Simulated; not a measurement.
# Rb 5s states at the surface of Rb

A free-standing slab of Rb with (111) faces, 12 atomic layers thick. Calculated with the PBEsol functional (a plane-wave cutoff of 420 eV and 6 × 6 × 1 k-points). Curves are smoothed (Gaussian, σ = 0.15 eV).

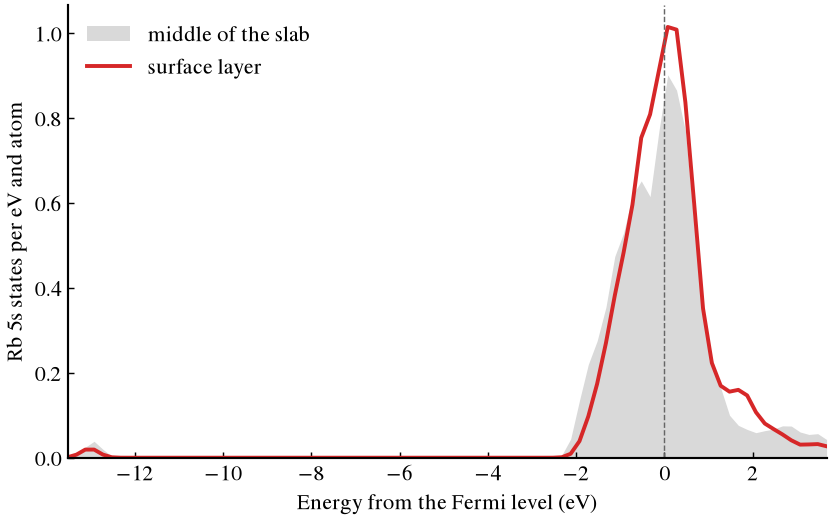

In the range drawn the filled Rb 5s states of a surface atom lie at −0.78 eV on average, those of an atom in the middle of the slab at −1.01 eV. At the Fermi level the surface atom has 0.98 Rb 5s states per eV, the inner one 0.85.

So thin a slab has no true bulk in its middle.

Run time: 3.7 min on 4 threads of Arm Neoverse V1, shared host (SCF, states at listed k-points, fields at the nuclei and DOS, PBEsol, Rb, 12 atoms, k-mesh 6×6×1, cutoff 420 eV).
